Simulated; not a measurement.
## Geometry relaxation, with input and output: La₂Pb (part 1 of 3)

System: La₂Pb (12 atoms in the cell).
Method: DFT PBE, scalar-relativistic, plane waves, PAW, no spin polarisation.

The structure derives from an entry of the Crystallography Open Database. It belongs to a series of runs on one base structure; here: Eu -> La on all its sites, cell and atoms relaxed. Figures and captions count atoms from 1; the log counts them from 0 in places.

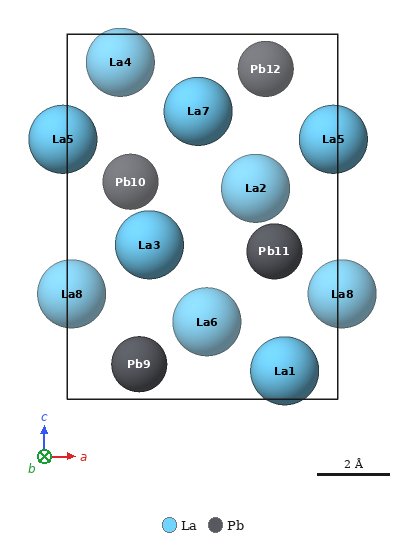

*The starting structure (spheres-only view of the cell of the calculation, along the b axis; atoms are numbered from 1 in the order of the input). An atom can appear more than once, as a periodic image.*

**The input**
```yaml
crystal:
  lattice:
    - [7.6023663022, 0.0, 0.0]
    - [0.0, 5.6616346397, 0.0]
    - [0.0, 0.0, 10.2593117199]
  atoms:
    - { symbol: La, position: [0.8037954287, 0.25, 0.0773830664] }
    - { symbol: La, position: [0.6962045713, 0.75, 0.5773830664] }
    - { symbol: La, position: [0.3037954287, 0.25, 0.4226169336] }
    - { symbol: La, position: [0.1962045713, 0.75, 0.9226169336] }
    - { symbol: La, position: [0.9838229882, 0.25, 0.7117451438] }
    - { symbol: La, position: [0.5161770118, 0.75, 0.2117451438] }
    - { symbol: La, position: [0.4838229882, 0.25, 0.7882548562] }
    - { symbol: La, position: [0.0161770118, 0.75, 0.2882548562] }
    - { symbol: Pb, position: [0.2661313891, 0.25, 0.0954017551] }
    - { symbol: Pb, position: [0.2338686109, 0.75, 0.5954017551] }
    - { symbol: Pb, position: [0.7661313891, 0.25, 0.4045982449] }
    - { symbol: Pb, position: [0.7338686109, 0.75, 0.9045982449] }
basis:
  ecutwfc: 420
kpoints:
  mp_grid: { grid: [4, 6, 4] }
hamiltonian:
  xc: pbe
scf:
  occupations: { method: gaussian, width: 0.05 }
output:
  forces: true
  stress: true
  eigenvalues: true
relax:
  adjacent_minimum: "off"
  f_tol: 0.01
  max_steps: 50
  cell: { stress_tol: 0.1 }
```

Run on 8 threads of Arm Neoverse V2, 24 GiB of memory available, shared host.

Launch command:
```bash
dft run input.yaml --threads 8 --pin off --max-ram 14336MiB --backend cpu --events-out ev --progress --plain --runs-dir out
```

**The program's output**
```
Engine: dft, aarch64-unknown-linux-gnu
Pseudopotentials: kind: paw
Pseudopotential: La, paw, valence charge 11, recommended cutoff 420 eV (normal), La.paw
Pseudopotential: Pb, paw, valence charge 14, recommended cutoff 420 eV (normal), Pb.paw
Functional definition: PBE
  parameter kappa = 0.804
  parameter beta = 0.06672455060314922
  exchange = pbe_x(kappa = kappa, mu = beta*pi^2/3)
  correlation = pbe_c(beta = beta)
Crystal: 12 atoms, lattice volume = 441.579 Å³
Basis set: ecut = 420 eV, 8669 PW (Γ), exchange–correlation on 108×80×144 points (8 copies of the dense FFT grid, shifted against one another)
Bands: 87, of which v1, the nominal top of the filled ones, is band 72 counted from 1 (71 counted from 0)
Symmetry: 8 space group operations
Space group: Pnma (ITA 62), of the structure as read, at distance tolerance 7.6e-5 Å
k-points: 36 of 96
Non-local potential: La, projectors of the file, l = 0: 3, l = 1: 2, l = 2: 2, l = 3: 3
Non-local potential: Pb, projectors of the file, l = 0: 2, l = 1: 2, l = 2: 2, l = 3: 2
PAW form: soft (Blöchl's): semilocal exchange-correlation on the pseudo side does not see the compensation charge
PAW one-centre angular grid: La, 590 points (default); XC on 64 Gauss nodes
PAW one-centre angular grid: Pb, 590 points (default); XC on 64 Gauss nodes
Initial density: superposition of atomic densities (neutral atoms: chi_scale 0, normalization atom), corrected by the library's trained network
Initial wavefunctions: pseudopotential atomic-orbital guess
Functional: x = pbe(κ = 0.804, μ = 0.2195149727645171), c = pbe(β = 0.06672455060314922)
SCF iter   1: F=—  HF=-97631.272163 eV  |F-HF|=—  |Δ(HF+E_count)|=         —  Δρ=2.55e-3  dr2=4.38e-2  ethr=1.77e-3  ⟨swp⟩=7.9  Hψ=16013  notcnv=0
preconditioner: auto → Kerker (q_TF=auto, 2.264 Å⁻¹)  [metal: Δε(μ)=0.001 eV  Ē_g=12.962 eV  σ=0.050 eV  W_gap=0.02  n_scr=78 (ndim 8)  ℏωp=20.0 eV  f_vac=0.000  D(μ)=24.14/eV (n_scr^D=224)]
SCF iter   2: F=—  HF=-97631.277980 eV  |F-HF|=—  |Δ(HF+E_count)|=   5.82e-3  Δρ=1.53e-3  dr2=1.66e-2  ethr=3.04e-5  ⟨swp⟩=2.5  Hψ=4450  notcnv=0  defer=227
SCF iter   3: F=—  HF=-97631.278624 eV  |F-HF|=—  |Δ(HF+E_count)|=   6.44e-4  Δρ=3.08e-4  dr2=8.70e-4  ethr=1.15e-5  ⟨swp⟩=2.0  Hψ=3776  notcnv=0  defer=227
SCF iter   4: F=—  HF=-97631.278640 eV  |F-HF|=—  |Δ(HF+E_count)|=   1.52e-5  Δρ=9.71e-5  dr2=6.66e-5  ethr=6.04e-7  ⟨swp⟩=2.0  Hψ=5159  notcnv=0  defer=227
SCF iter   5: F=—  HF=-97631.278817 eV  |F-HF|=—  |Δ(HF+E_count)|=   1.77e-4  Δρ=2.26e-5  dr2=3.49e-6  ethr=4.62e-8  ⟨swp⟩=2.0  Hψ=4060  notcnv=0  defer=228
SCF iter   6: F=—  HF=-97631.278817 eV  |F-HF|=—  |Δ(HF+E_count)|=   3.72e-7  Δρ=7.73e-6  dr2=4.90e-7  ethr=2.42e-9  ⟨swp⟩=2.9  Hψ=6050  notcnv=0  defer=229
SCF iter   7: F=-97631.278817 eV  HF=-97631.278817 eV  |F-HF|=2.63e-8  |Δ(HF+E_count)|=   4.42e-9  Δρ=2.41e-6  dr2=5.04e-8  ethr=6.94e-11  ⟨swp⟩=20.4  Hψ=17855  notcnv=0
SCF 1 converged in 7 iterations: F = -97631.278817 eV  dr2 = 5.04e-8
  greatest PAW one-centre occupation: 0.976 electrons in one spin orbital (limit 2), on the Pb atom at site 10 (counted from 0), in its partial waves of l = 2
relax step   1: F+E_penalty+E_count = -97631.27881729 eV  Δ(F+E_penalty+E_count) = +0.000e0 eV  max|allowed force component| = 8.313e-2 eV/Å  Δτ_max = 0.0000 Å  P = -2.717 GPa  Ω = 441.579 Å³  (7 SCF iters, dr2 threshold 1.00e-7 eV, accepted)
Crystal: 12 atoms, lattice volume = 404.401 Å³
Basis set: ecut = 420 eV, 7897 PW (Γ), exchange–correlation on 108×80×144 points (8 copies of the dense FFT grid, shifted against one another)
Initial density: handed on by an earlier stage of this run
Initial wavefunctions: those handed on with the density
iter 1 solved again at ethr=2.56e-4 eV; its pass at ethr=3.10e-3 eV (dr2=3.69e-1 eV) is discarded
SCF iter   1: F=—  HF=-97631.839461 eV  |F-HF|=—  |Δ(HF+E_count)|=         —  Δρ=5.82e-3  dr2=3.76e-1  ethr=2.56e-4  ⟨swp⟩=3.1  Hψ=22340  notcnv=0
preconditioner: auto → Kerker (q_TF=auto, 2.297 Å⁻¹)  [metal: Δε(μ)=0.011 eV  Ē_g=12.885 eV  σ=0.050 eV  W_gap=0.12  n_scr=78 (ndim 8)  ℏωp=20.9 eV  f_vac=0.000  D(μ)=25.37/eV (n_scr^D=244)]
SCF iter   2: F=—  HF=-97631.762323 eV  |F-HF|=—  |Δ(HF+E_count)|=   7.71e-2  Δρ=3.38e-3  dr2=1.19e-1  ethr=2.56e-4  ⟨swp⟩=5.2  Hψ=4545  notcnv=0  defer=3
SCF iter   3: F=—  HF=-97631.731539 eV  |F-HF|=—  |Δ(HF+E_count)|=   3.08e-2  Δρ=4.47e-4  dr2=6.19e-4  ethr=8.28e-5  ⟨swp⟩=4.6  Hψ=6257  notcnv=0  defer=11
SCF iter   4: F=—  HF=-97631.731724 eV  |F-HF|=—  |Δ(HF+E_count)|=   1.85e-4  Δρ=1.43e-4  dr2=1.08e-4  ethr=4.30e-7  ⟨swp⟩=2.2  Hψ=5471  notcnv=0  defer=11
SCF iter   5: F=—  HF=-97631.731725 eV  |F-HF|=—  |Δ(HF+E_count)|=   8.74e-7  Δρ=4.24e-5  dr2=1.45e-5  ethr=7.49e-8  ⟨swp⟩=2.0  Hψ=3657  notcnv=0  defer=11
SCF iter   6: F=-97631.731725 eV  HF=-97631.731725 eV  |F-HF|=5.05e-7  |Δ(HF+E_count)|=   2.23e-7  Δρ=1.23e-5  dr2=1.01e-6  ethr=8.33e-10  ⟨swp⟩=14.4  Hψ=22084  notcnv=0
SCF 2 converged in 6 iterations: F = -97631.731725 eV  dr2 = 1.01e-6
[... from here on the iterations of each SCF are left out, up to the last one ...]
relax step   2: F+E_penalty+E_count = -97631.73172461 eV  Δ(F+E_penalty+E_count) = -4.529e-1 eV  max|allowed force component| = 1.932e-1 eV/Å  Δτ_max = 0.0517 Å  P = +0.361 GPa  Ω = 404.401 Å³  energy of the carried Pulay correction = +1.855e-3 eV  (6 SCF iters, dr2 threshold 1.20e-6 eV, accepted)
Crystal: 12 atoms, lattice volume = 398.385 Å³
Basis set: ecut = 420 eV, 7767 PW (Γ), exchange–correlation on 108×80×144 points (8 copies of the dense FFT grid, shifted against one another)
preconditioner: auto → Kerker (q_TF=auto, 2.303 Å⁻¹)  [metal: Δε(μ)=0.002 eV  Ē_g=12.991 eV  σ=0.050 eV  W_gap=0.02  n_scr=76 (ndim 8)  ℏωp=21.0 eV  f_vac=0.000  D(μ)=27.11/eV (n_scr^D=282)]
SCF 3 converged in 7 iterations: F = -97631.875241 eV  dr2 = 4.02e-8
relax step   3: F+E_penalty+E_count = -97631.87524069 eV  Δ(F+E_penalty+E_count) = -1.435e-1 eV  max|allowed force component| = 7.715e-2 eV/Å  Δτ_max = 0.0814 Å  P = +0.763 GPa  Ω = 398.385 Å³  energy of the carried Pulay correction = +2.170e-3 eV  (7 SCF iters, dr2 threshold 1.20e-6 eV, accepted)
Crystal: 12 atoms, lattice volume = 402.118 Å³
Basis set: ecut = 420 eV, 7851 PW (Γ), exchange–correlation on 108×80×144 points (8 copies of the dense FFT grid, shifted against one another)
preconditioner: auto → Kerker (q_TF=auto, 2.299 Å⁻¹)  [metal: Δε(μ)=0.013 eV  Ē_g=13.019 eV  σ=0.050 eV  W_gap=0.15  n_scr=84 (ndim 8)  ℏωp=21.0 eV  f_vac=0.000  D(μ)=19.65/eV (n_scr^D=180)]
SCF 4 converged in 7 iterations: F = -97631.920558 eV  dr2 = 4.43e-8
relax step   4: F+E_penalty+E_count = -97631.92055766 eV  Δ(F+E_penalty+E_count) = -4.532e-2 eV  max|allowed force component| = 1.058e-1 eV/Å  Δτ_max = 0.0706 Å  P = +0.253 GPa  Ω = 402.118 Å³  energy of the carried Pulay correction = +1.974e-3 eV  (7 SCF iters, dr2 threshold 1.20e-6 eV, accepted)
Crystal: 12 atoms, lattice volume = 406.523 Å³
Basis set: ecut = 420 eV, 7939 PW (Γ), exchange–correlation on 108×80×144 points (8 copies of the dense FFT grid, shifted against one another)
preconditioner: auto → Kerker (q_TF=auto, 2.295 Å⁻¹)  [metal: Δε(μ)=0.006 eV  Ē_g=13.014 eV  σ=0.050 eV  W_gap=0.07  n_scr=84 (ndim 8)  ℏωp=20.8 eV  f_vac=0.000  D(μ)=21.01/eV (n_scr^D=204)]
SCF 5 converged in 6 iterations: F = -97631.954144 eV  dr2 = 3.27e-7
relax step   5: F+E_penalty+E_count = -97631.95414397 eV  Δ(F+E_penalty+E_count) = -3.359e-2 eV  max|allowed force component| = 5.962e-2 eV/Å  Δτ_max = 0.0526 Å  P = -0.138 GPa  Ω = 406.523 Å³  energy of the carried Pulay correction = +1.744e-3 eV  (6 SCF iters, dr2 threshold 1.20e-6 eV, accepted)
Crystal: 12 atoms, lattice volume = 413.482 Å³
Basis set: ecut = 420 eV, 8111 PW (Γ), exchange–correlation on 108×80×144 points (8 copies of the dense FFT grid, shifted against one another)
preconditioner: auto → Kerker (q_TF=auto, 2.288 Å⁻¹)  [metal: Δε(μ)=0.011 eV  Ē_g=12.993 eV  σ=0.050 eV  W_gap=0.12  n_scr=84 (ndim 8)  ℏωp=20.7 eV  f_vac=0.000  D(μ)=14.11/eV (n_scr^D=108)]
SCF 6 converged in 8 iterations: F = -97632.140922 eV  dr2 = 7.58e-8
relax step   6: F+E_penalty+E_count = -97632.14092159 eV  Δ(F+E_penalty+E_count) = -1.868e-1 eV  max|allowed force component| = 1.586e-1 eV/Å  Δτ_max = 0.1958 Å  P = -0.676 GPa  Ω = 413.482 Å³  energy of the carried Pulay correction = +1.387e-3 eV  (8 SCF iters, dr2 threshold 7.37e-7 eV, accepted)
Crystal: 12 atoms, lattice volume = 414.692 Å³
Basis set: ecut = 420 eV, 8095 PW (Γ), exchange–correlation on 108×80×144 points (8 copies of the dense FFT grid, shifted against one another)
preconditioner: auto → Kerker (q_TF=auto, 2.287 Å⁻¹)  [metal: Δε(μ)=0.024 eV  Ē_g=12.945 eV  σ=0.050 eV  W_gap=0.26  n_scr=86 (ndim 8)  ℏωp=20.6 eV  f_vac=0.000  D(μ)=10.13/eV (n_scr^D=64)]
SCF 7 converged in 7 iterations: F = -97632.298954 eV  dr2 = 8.78e-7
relax step   7: F+E_penalty+E_count = -97632.29895403 eV  Δ(F+E_penalty+E_count) = -1.580e-1 eV  max|allowed force component| = 1.470e-1 eV/Å  Δτ_max = 0.1952 Å  P = -0.796 GPa  Ω = 414.692 Å³  energy of the carried Pulay correction = +1.325e-3 eV  (7 SCF iters, dr2 threshold 1.20e-6 eV, accepted)
Crystal: 12 atoms, lattice volume = 399.508 Å³
Basis set: ecut = 420 eV, 7831 PW (Γ), exchange–correlation on 108×80×144 points (8 copies of the dense FFT grid, shifted against one another)
preconditioner: auto → Kerker (q_TF=auto, 2.302 Å⁻¹)  [metal: Δε(μ)=0.015 eV  Ē_g=12.960 eV  σ=0.050 eV  W_gap=0.16  n_scr=84 (ndim 8)  ℏωp=21.0 eV  f_vac=0.000  D(μ)=9.74/eV (n_scr^D=56)]
SCF 8 converged in 7 iterations: F = -97632.327060 eV  dr2 = 1.12e-7
relax step   8: F+E_penalty+E_count = -97632.32705965 eV  Δ(F+E_penalty+E_count) = -2.811e-2 eV  max|allowed force component| = 2.066e-1 eV/Å  Δτ_max = 0.0989 Å  P = +0.604 GPa  Ω = 399.508 Å³  energy of the carried Pulay correction = +2.111e-3 eV  (7 SCF iters, dr2 threshold 1.20e-6 eV, accepted)
Crystal: 12 atoms, lattice volume = 404.545 Å³
Basis set: ecut = 420 eV, 7905 PW (Γ), exchange–correlation on 108×80×144 points (8 copies of the dense FFT grid, shifted against one another)
preconditioner: auto → Kerker (q_TF=auto, 2.297 Å⁻¹)  [metal: Δε(μ)=0.009 eV  Ē_g=13.027 eV  σ=0.050 eV  W_gap=0.10  n_scr=84 (ndim 8)  ℏωp=20.9 eV  f_vac=0.000  D(μ)=8.48/eV (n_scr^D=56)]
SCF 9 converged in 7 iterations: F = -97632.362705 eV  dr2 = 8.76e-8
relax step   9: F+E_penalty+E_count = -97632.36270457 eV  Δ(F+E_penalty+E_count) = -3.564e-2 eV  max|allowed force component| = 4.796e-2 eV/Å  Δτ_max = 0.0500 Å  P = -0.052 GPa  Ω = 404.545 Å³  energy of the carried Pulay correction = +1.847e-3 eV  (7 SCF iters, dr2 threshold 1.20e-6 eV, accepted)
Crystal: 12 atoms, lattice volume = 404.091 Å³
Basis set: ecut = 420 eV, 7893 PW (Γ), exchange–correlation on 108×80×144 points (8 copies of the dense FFT grid, shifted against one another)
preconditioner: auto → Kerker (q_TF=auto, 2.297 Å⁻¹)  [metal: Δε(μ)=0.007 eV  Ē_g=12.984 eV  σ=0.050 eV  W_gap=0.08  n_scr=84 (ndim 8)  ℏωp=20.9 eV  f_vac=0.000  D(μ)=8.34/eV (n_scr^D=52)]
SCF 10 converged in 7 iterations: F = -97632.355585 eV  dr2 = 6.14e-8
relax step  10: F+E_penalty+E_count = -97632.35558519 eV  Δ(F+E_penalty+E_count) = +7.119e-3 eV  max|allowed force component| = 8.370e-2 eV/Å  Δτ_max = 0.0604 Å  P = +0.075 GPa  Ω = 404.091 Å³  energy of the carried Pulay correction = +1.871e-3 eV  (7 SCF iters, dr2 threshold 1.44e-7 eV, rejected (line search))
Crystal: 12 atoms, lattice volume = 404.704 Å³
preconditioner: auto → Kerker (q_TF=auto, 2.297 Å⁻¹)  [metal: Δε(μ)=0.014 eV  Ē_g=13.020 eV  σ=0.050 eV  W_gap=0.16  n_scr=84 (ndim 8)  ℏωp=20.9 eV  f_vac=0.000  D(μ)=8.47/eV (n_scr^D=56)]
SCF 11 converged in 10 iterations: F = -97632.366480 eV  dr2 = 4.03e-11
relax step  11: F+E_penalty+E_count = -97632.36647971 eV  Δ(F+E_penalty+E_count) = -3.775e-3 eV  max|allowed force component| = 1.514e-2 eV/Å  Δτ_max = 0.0245 Å  P = -0.014 GPa  Ω = 404.704 Å³  energy of the carried Pulay correction = +1.839e-3 eV  (10 SCF iters, accepted)
Crystal: 12 atoms, lattice volume = 404.397 Å³
Basis set: ecut = 420 eV, 7907 PW (Γ), exchange–correlation on 108×80×144 points (8 copies of the dense FFT grid, shifted against one another)
preconditioner: auto → Kerker (q_TF=auto, 2.297 Å⁻¹)  [metal: Δε(μ)=0.020 eV  Ē_g=12.999 eV  σ=0.050 eV  W_gap=0.22  n_scr=84 (ndim 8)  ℏωp=20.9 eV  f_vac=0.000  D(μ)=8.13/eV (n_scr^D=52)]
SCF 12 converged in 7 iterations: F = -97632.367102 eV  dr2 = 4.39e-9
relax step  12: F+E_penalty+E_count = -97632.36710181 eV  Δ(F+E_penalty+E_count) = -6.221e-4 eV  max|allowed force component| = 1.208e-2 eV/Å  Δτ_max = 0.0134 Å  P = -0.013 GPa  Ω = 404.397 Å³  energy of the carried Pulay correction = +1.855e-3 eV  (7 SCF iters, dr2 threshold 1.43e-8 eV, accepted)
Crystal: 12 atoms, lattice volume = 404.348 Å³
Basis set: ecut = 420 eV, 7901 PW (Γ), exchange–correlation on 108×80×144 points (8 copies of the dense FFT grid, shifted against one another)
preconditioner: auto → Kerker (q_TF=auto, 2.297 Å⁻¹)  [metal: Δε(μ)=0.020 eV  Ē_g=13.002 eV  σ=0.050 eV  W_gap=0.22  n_scr=84 (ndim 8)  ℏωp=20.9 eV  f_vac=0.000  D(μ)=8.14/eV (n_scr^D=52)]
SCF 13 converged in 6 iterations: F = -97632.367364 eV  dr2 = 2.13e-9
```

The PBE cell relaxation behind this (12 atoms in its input) took 3.8 min (wall time) on 8 threads of Arm Neoverse V2. The machine was shared with other jobs. The program was a development build.
